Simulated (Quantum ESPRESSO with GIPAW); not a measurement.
# Why O(2) and O(1) differ in the NMR of BaAl₂Si₂O₈

BaAl₂Si₂O₈ (space group P3̄, No. 147). Shieldings were computed by the GIPAW method with PBEsol in Quantum ESPRESSO, after the atoms had been relaxed in the given cell. The method adds up four parts: the currents of the core electrons, of the valence electrons as smooth waves, and two corrections for what these waves miss close to the nucleus, one diamagnetic and one paramagnetic.

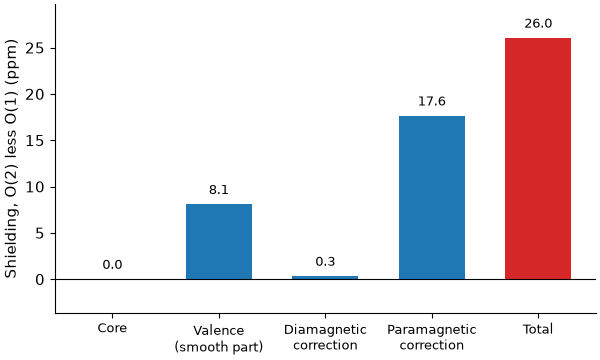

| site | neighbours | core | valence | diamagnetic corr. | paramagnetic corr. | shielding (ppm) |
| --- | --- | --- | --- | --- | --- | --- |
| O(1) | the bridge Al–O–Si (angle 128°) | 270.5 | 49.3 | 18.1 | −162.0 | 175.8 |
| O(2) | the bridge Al–O–Si (angle 180°) | 270.5 | 57.4 | 18.4 | −144.4 | 201.9 |

O(2) is shielded by 26.0 ppm more than O(1). Most of this, 17.6 ppm, comes from the paramagnetic correction. The core part is that of the free atom and so the same on both. The paramagnetic part depends on how easily the field mixes filled with empty states around the atom, which is where neighbours and bonds tell. The run says nothing on whether this crystal structure is the stable one.

Wall times in the study that this comes from, which may hold more runs than are used here (PBEsol, BaAl2Si2O8, 13 atoms, k-mesh 4×4×3, cutoff 55 Ry), all on 4 MPI ranks of Arm Neoverse V1, shared host:

| program | run | wall time |
| --- | --- | --- |
| Quantum ESPRESSO's pw.x | SCF | 3.2 min |
| Quantum ESPRESSO's gipaw.x | NMR shieldings | 12 min |

Each time is that of one step. Some steps read the files of earlier runs, which need not all be listed here.

[This study's Quantum ESPRESSO runs used a patched development version (8.0dev).]
